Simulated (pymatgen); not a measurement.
# GaP: X-ray powder diffraction

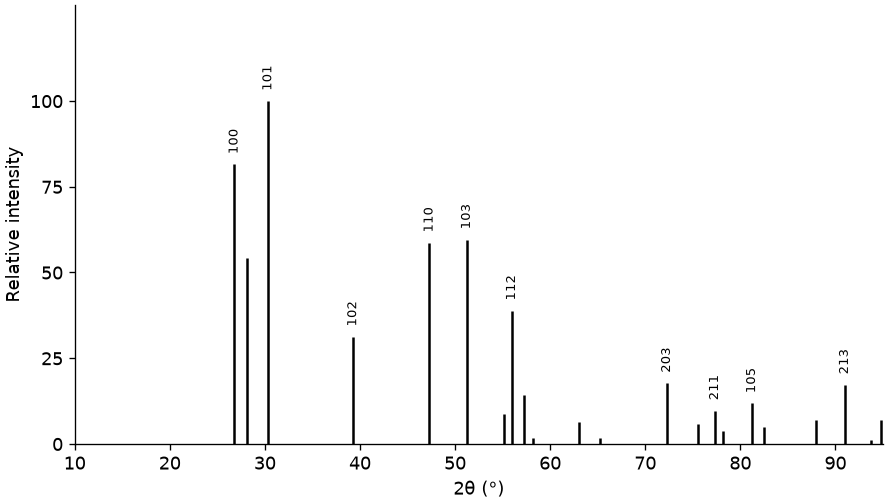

GaP in the hexagonal space group P6₃mc, with a = 3.842 Å and c = 6.333 Å (computed by DFT). The X-ray powder pattern was calculated from the crystal structure from 10° to 95° for Cu Kα₁ radiation (1.5406 Å) (kinematic theory, neutral, spherical atoms, B factors of 1.1 to 1.3 Å²). Lines under 1 % of the strongest are left out.

The strongest line is (101) at 2θ = 30.32°, which by Bragg's law belongs to a spacing of 2.945 Å. The next strongest, (100) at 26.77°, reaches 82 % of it. (101) gathers 12 equivalent planes, which helps it to its height in a powder. Beyond 61° no line exceeds 18 %; atomic scattering factors for X-rays fall with angle.

Run time: 1.2 s on 1 thread of Arm Neoverse V2, shared host (pymatgen, X-ray powder pattern, GaP).
